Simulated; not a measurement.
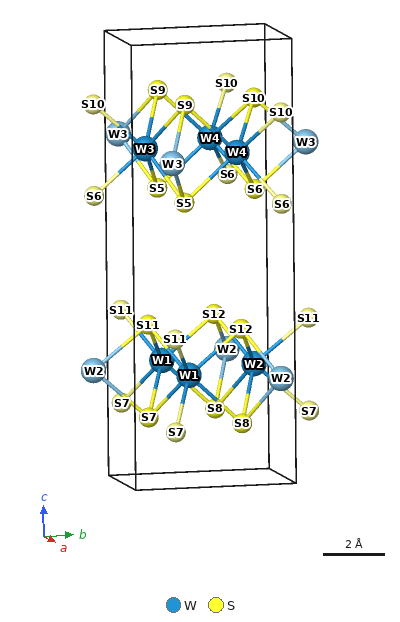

Fig. 1: The structure (ball-and-stick view of the cell of the calculation, seen slightly off an axis; neighbours outside the cell are drawn fainter; atoms are numbered from 1 in the order of the input). An atom can appear more than once, as a periodic image.

Run report: WS2, single-point calculation

WS2 (P1, 12 atoms in the cell), computed with DFT PBE, scalar-relativistic, plane waves, PAW, no spin polarisation.

The structure derives from an entry of the Crystallography Open Database. It belongs to a series of runs on one base structure; here: all atoms moved at random, sigma 0.05 A a component, cell strained at random, sigma 0.01. Figures and captions count atoms from 1; the log counts them from 0 in places.

### Log
```
Engine: dft, aarch64-unknown-linux-gnu
Pseudopotentials: kind: paw
Pseudopotential: W, paw, valence charge 14, recommended cutoff 420 eV (normal), W.paw
Pseudopotential: S, paw, valence charge 6, recommended cutoff 420 eV (normal), S.paw
Functional definition: PBE
  parameter kappa = 0.804
  parameter beta = 0.06672455060314922
  exchange = pbe_x(kappa = kappa, mu = beta*pi^2/3)
  correlation = pbe_c(beta = beta)
Crystal: 12 atoms, lattice volume = 254.512 Å³
Basis set: ecut = 420 eV, 4979 PW (Γ), exchange–correlation on 48×80×200 points (8 copies of the dense FFT grid, shifted against one another)
Bands: 64, of which v1, the nominal top of the filled ones, is band 52 counted from 1 (51 counted from 0)
Symmetry: 1 space group operations
Space group: P1 (ITA 1), of the structure as read, at distance tolerance 6.3e-5 Å
k-points: 36 of 64 (time reversal used)
Non-local potential: W, projectors of the file, l = 0: 3, l = 1: 2, l = 2: 2, l = 3: 1
Non-local potential: S, projectors of the file, l = 0: 2, l = 1: 2, l = 2: 2
PAW form: soft (Blöchl's): semilocal exchange-correlation on the pseudo side does not see the compensation charge
PAW one-centre angular grid: W, 590 points (default); XC on 64 Gauss nodes
PAW one-centre angular grid: S, 110 points (default); XC on 64 Gauss nodes
Initial density: superposition of atomic densities (neutral atoms: chi_scale 0, normalization atom), corrected by the library's trained network
Initial wavefunctions: pseudopotential atomic-orbital guess
Functional: x = pbe(κ = 0.804, μ = 0.2195149727645171), c = pbe(β = 0.06672455060314922)
SCF iter   1: F=—  HF=-48764.655530 eV  |F-HF|=—  |Δ(HF+E_count)|=         —  Δρ=5.75e-3  dr2=1.68e-1  ethr=1.77e-3  ⟨swp⟩=7.0  Hψ=10269  notcnv=0
preconditioner: auto → Resta (q_TF=auto, 2.350 Å⁻¹)  ε∞=6.6  [insulator: Δε(μ)=1.470 eV  Ē_g=8.376 eV  σ=0.050 eV  W_gap=1.00  n_scr=50 (ndim 8)  ℏωp=19.8 eV  f_vac=0.184  D(μ)=0.00/eV (n_scr^D=0)  ε∞_Penn≈6.6]
SCF iter   2: F=—  HF=-48764.646698 eV  |F-HF|=—  |Δ(HF+E_count)|=   8.83e-3  Δρ=2.99e-3  dr2=1.40e-2  ethr=1.61e-4  ⟨swp⟩=2.3  Hψ=3409  notcnv=0  defer=227
SCF iter   3: F=—  HF=-48764.652145 eV  |F-HF|=—  |Δ(HF+E_count)|=   5.45e-3  Δρ=1.57e-3  dr2=4.69e-3  ethr=1.34e-5  ⟨swp⟩=2.3  Hψ=3101  notcnv=0  defer=83
automatic band count: iteration 3 solves 60 bands in place of 64: the levels show a gap, and the empty bands left out lie too high to hold charge; the band table lists the bands solved (type scf.n_extra_bands for more)
SCF iter   4: F=—  HF=-48764.655000 eV  |F-HF|=—  |Δ(HF+E_count)|=   2.86e-3  Δρ=2.92e-4  dr2=6.35e-4  ethr=4.51e-6  ⟨swp⟩=2.0  Hψ=3158  notcnv=0  defer=83
SCF iter   5: F=—  HF=-48764.655005 eV  |F-HF|=—  |Δ(HF+E_count)|=   4.57e-6  Δρ=1.76e-4  dr2=2.25e-4  ethr=6.10e-7  ⟨swp⟩=2.0  Hψ=3065  notcnv=0  defer=83
SCF iter   6: F=—  HF=-48764.655030 eV  |F-HF|=—  |Δ(HF+E_count)|=   2.55e-5  Δρ=9.33e-5  dr2=9.17e-5  ethr=2.16e-7  ⟨swp⟩=2.2  Hψ=3001  notcnv=0  defer=83
SCF iter   7: F=—  HF=-48764.654901 eV  |F-HF|=—  |Δ(HF+E_count)|=   1.29e-4  Δρ=3.41e-5  dr2=9.10e-6  ethr=8.82e-8  ⟨swp⟩=2.0  Hψ=2957  notcnv=0  defer=83
SCF iter   8: F=—  HF=-48764.654903 eV  |F-HF|=—  |Δ(HF+E_count)|=   2.45e-6  Δρ=1.35e-5  dr2=1.78e-6  ethr=8.75e-9  ⟨swp⟩=2.0  Hψ=3202  notcnv=0  defer=83
SCF iter   9: F=—  HF=-48764.654904 eV  |F-HF|=—  |Δ(HF+E_count)|=   2.86e-7  Δρ=8.77e-6  dr2=7.39e-7  ethr=1.71e-9  ⟨swp⟩=2.0  Hψ=3121  notcnv=0  defer=83
SCF iter  10: F=—  HF=-48764.654904 eV  |F-HF|=—  |Δ(HF+E_count)|=   7.48e-8  Δρ=4.41e-6  dr2=2.54e-7  ethr=7.10e-10  ⟨swp⟩=2.0  Hψ=3047  notcnv=0  defer=83
SCF iter  11: F=—  HF=-48764.654904 eV  |F-HF|=—  |Δ(HF+E_count)|=   3.64e-8  Δρ=3.21e-6  dr2=1.39e-7  ethr=9.62e-11  ⟨swp⟩=10.2  Hψ=9126  notcnv=0
SCF iter  12: F=-48764.654904 eV  HF=-48764.654904 eV  |F-HF|=1.51e-8  |Δ(HF+E_count)|=   3.58e-8  Δρ=1.65e-6  dr2=2.58e-8  ethr=9.62e-11  ⟨swp⟩=5.1  Hψ=8162  notcnv=0
SCF 1 converged in 12 iterations: F = -48764.654904 eV  dr2 = 2.58e-8
  greatest PAW one-centre occupation: 1.000 electrons in one spin orbital (limit 2), on the W atom at site 3 (counted from 0), in its partial waves of l = 0
```

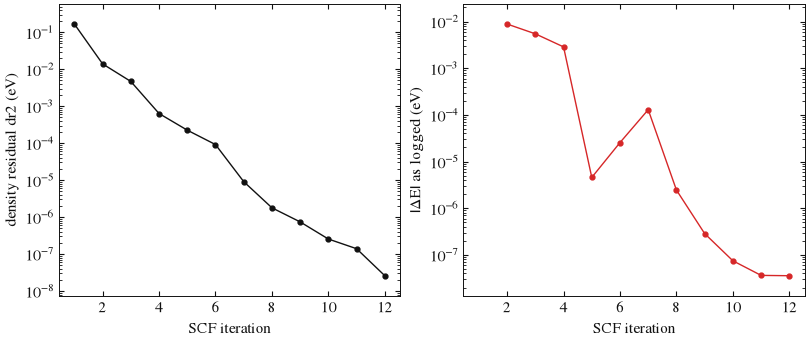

Fig. 2: Convergence of the self-consistent field: density residual dr2 and size of the energy change against the SCF iteration. The residual falls at every step.

```
SCF converged after 12 iterations
Free energy (F): -48764.654904 eV
Harris-Foulkes:  -48764.654904 eV  (|F-HF|=1.51e-8)
Internal energy: -48764.654904 eV  (E = F + TS)
E sigma→0 (E₀):  -48764.654904 eV
Fermi energy:    9.326444 eV
--- Per-component energies (eV) ---
  E_band       = -1032.401766
  E_kinetic    = 2672.787381
  E_local      = -10873.769777  (includes V_loc(G=0)·N_el)
  E_nonlocal   = 230.030936
  E_hartree    = 4571.192912
  E_xc         = -1850.787234
  E_vxc        = -1662.858368  (∫ρ·V_xc dr)
  E_paw        = -39053.138280  (= ΣΔE_a)
  E_vpaw       = -540.986485  (= ΣTr[D̂ρ^β])
  E_aug_tail   = -0.000227  (compensation charges beyond the density's cutoff)
  E_ewald      = -4460.970614
  E_smearing   = -0.000000  (= −TS)
  E_closure    = -0.000000  (closes the sum)
  Σ components = -48764.654904   (vs F -48764.654904, Δ=0.00e0)
--- Forces (eV/Å), atoms counted from 1 ---
  atom   1  W     -0.27452047     0.26088986    -2.76518706
  atom   2  W      0.05225869     0.99968393    -3.68899394
  atom   3  W     -0.92921094     1.33560786     0.89162861
  atom   4  W     -0.02612431     0.93049620     0.58346865
  atom   5  S      0.19308972     0.28208190    -0.08161070
  atom   6  S     -0.73651511    -1.44799599    -1.42032007
  atom   7  S     -1.29481493    -0.18011310     0.19120808
  atom   8  S     -0.79123006    -0.21334182     1.05840192
  atom   9  S      0.46865205     0.25538657    -0.89040641
  atom  10  S      1.03021781    -1.35517683     0.91718971
  atom  11  S      1.04224789    -0.38220189     2.28792638
  atom  12  S      1.26594947    -0.48532180     2.91671393
  max |Σ_I F_I| component: 1.91e-5 eV/Å
--- Stress (GPa, compression-positive) ---
        7.476376       0.512592       6.120496
        0.512592       3.103275      -0.351611
        6.120496      -0.351611       4.721527
  P = ⅓ Tr σ = 5.1004 GPa (51.004 kbar)
--- Band table (eV; the first three rows and the last of 36) ---
  k-point 0: bands = ["-65.5770", "-65.5542", "-65.5348", "-65.5337", "-30.0774", "-30.0731", "-29.8812", "-29.8749", "-29.8152", "-29.8032", "-29.7547", "-29.7347", "-29.7217", "-29.7144", "-29.6708", "-29.6529", "-6.6617", "-6.5550", "-4.9031", "-4.8676", "-4.6290", "-4.3570", "-4.1894", "-4.0877", "1.5975", "1.6402", "1.7768", "1.9554", "3.1005", "3.1951", "3.7025", "3.8991", "4.8697", "5.0042", "5.2351", "5.3575", "5.3692", "5.5829", "5.8110", "6.0283", "6.1206", "6.3991", "6.4617", "6.7294", "6.8260", "7.0048", "7.2580", "7.3119", "7.4508", "7.4686", "8.1397", "8.5911", "10.7316", "10.8961", "11.0773", "11.1273", "11.2419", "11.3668", "11.4767", "11.5158"]
  k-point 1: bands = ["-65.5770", "-65.5542", "-65.5348", "-65.5337", "-30.0774", "-30.0731", "-29.8812", "-29.8749", "-29.8152", "-29.8032", "-29.7547", "-29.7347", "-29.7217", "-29.7144", "-29.6708", "-29.6529", "-6.6612", "-6.5557", "-4.8897", "-4.8809", "-4.6290", "-4.3571", "-4.1894", "-4.0877", "1.6002", "1.6398", "1.8152", "1.9100", "3.1014", "3.1923", "3.7113", "3.8927", "4.8699", "5.0042", "5.2350", "5.3655", "5.3699", "5.5874", "5.8876", "6.0207", "6.1599", "6.2722", "6.4438", "6.7191", "6.8132", "7.0063", "7.2625", "7.3121", "7.4512", "7.4685", "8.2778", "8.4988", "10.7317", "10.8962", "11.0773", "11.1275", "11.2420", "11.3668", "11.4767", "11.5169"]
  k-point 2: bands = ["-65.5761", "-65.5519", "-65.5372", "-65.5346", "-30.0270", "-30.0233", "-29.8719", "-29.8663", "-29.8246", "-29.8119", "-29.7760", "-29.7695", "-29.7397", "-29.7213", "-29.6846", "-29.6637", "-6.4087", "-6.3023", "-4.9851", "-4.8236", "-4.7757", "-4.7433", "-4.3066", "-4.2568", "2.0128", "2.0340", "2.1279", "2.2960", "3.4521", "3.5008", "3.6919", "3.8640", "4.4036", "4.7944", "5.0499", "5.2005", "5.3869", "5.4425", "5.7017", "5.8689", "6.0885", "6.2143", "6.4761", "6.6512", "6.8257", "6.9444", "7.0542", "7.1238", "7.2463", "7.2546", "7.9955", "8.3304", "10.4346", "10.5945", "10.8770", "10.9287", "10.9586", "11.1677", "11.2654", "11.3246"]
  k-point 35: bands = ["-65.5634", "-65.5363", "-65.5288", "-65.5239", "-30.0875", "-30.0684", "-30.0544", "-30.0485", "-29.8231", "-29.8166", "-29.8090", "-29.8033", "-29.8030", "-29.7877", "-29.7833", "-29.7800", "-4.5791", "-4.5091", "-4.4661", "-4.1789", "-4.0338", "-3.9869", "-3.9821", "-3.9321", "1.6509", "1.6547", "1.6926", "1.9445", "3.0055", "3.0487", "3.0776", "3.1055", "3.6327", "3.7868", "3.8351", "4.0650", "4.5485", "4.6389", "4.7233", "4.9293", "6.0000", "6.0612", "6.2692", "6.4464", "6.8289", "6.9349", "7.0388", "7.0663", "7.4265", "7.5525", "7.6012", "7.6784", "11.1409", "11.2272", "11.2296", "11.2843", "11.6196", "11.7205", "11.7438", "11.7884"]
```

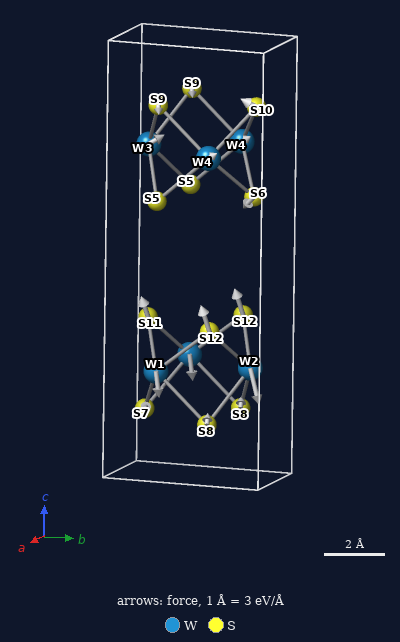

Fig. 3: Forces on the atoms as white arrows (ball-and-stick view of the cell of the calculation, seen slightly off an axis; atoms are numbered from 1 in the order of the input). The largest act on W2 (3.82 eV/Å); S12 (3.22 eV/Å); W1 (2.79 eV/Å); S11 (2.54 eV/Å), among others. The geometry is not a stationary point of this energy.

The run was set up as follows.

### Input
```yaml
crystal:
  lattice:
    - [3.1062115863, -0.0155330744, -0.0554878198]
    - [-0.0269040741, 5.5411627009, -0.0206953987]
    - [-0.2571791383, -0.0553797826, 14.7920139974]
  atoms:
    - { symbol: W, position: [0.0118412476, 0.336702192, 0.2535866578] }
    - { symbol: W, position: [0.4877800988, 0.8306413476, 0.2546580348] }
    - { symbol: W, position: [0.5094055667, 0.1635809697, 0.7490449369] }
    - { symbol: W, position: [0.9946102502, 0.6531595564, 0.7491307394] }
    - { symbol: S, position: [-0.0117867895, 0.3235393565, 0.6411983374] }
    - { symbol: S, position: [0.5034658774, 0.8430098824, 0.6476874797] }
    - { symbol: S, position: [0.533250407, 0.1641620401, 0.1454030552] }
    - { symbol: S, position: [1.0037840588, 0.6671229314, 0.1402094347] }
    - { symbol: S, position: [0.0083236666, 0.3285740927, 0.8617018453] }
    - { symbol: S, position: [0.4814508475, 0.8475542372, 0.8524160251] }
    - { symbol: S, position: [0.5001269754, 0.1712979177, 0.3531185621] }
    - { symbol: S, position: [0.9777477935, 0.6706554763, 0.3518448915] }
basis:
  ecutwfc: 420
kpoints:
  mp_grid: { grid: [8, 4, 2] }
hamiltonian:
  xc: pbe
scf:
  occupations: { method: gaussian, width: 0.05 }
output:
  forces: true
  stress: true
  eigenvalues: true
```

Launch command:
```bash
dft run input.yaml --threads 2 --pin off --max-ram 5120MiB --backend cpu --events-out ev --progress --plain --runs-dir out
```

### Summary

| quantity | value |
| --- | --- |
| outcome | converged |
| space group (tolerance 0.01 Å) | P1 (1) |
| electrons treated | 104 |
| free energy | −48764.6549 eV |
| Fermi energy | 9.326 eV |
| gap on the k-point mesh | 1.47 eV |
| pressure | 5.10 GPa |
| largest force (length of the vector) | 3.822 eV/Å |
| hardware | 2 threads of Arm Neoverse V1, 24 GiB of memory available, shared host |
| wall time | 32 s (CPU time 64 s) |
| peak memory | 0.71 GiB |

### Remarks

Spin–orbit coupling is left out, which matters for W.
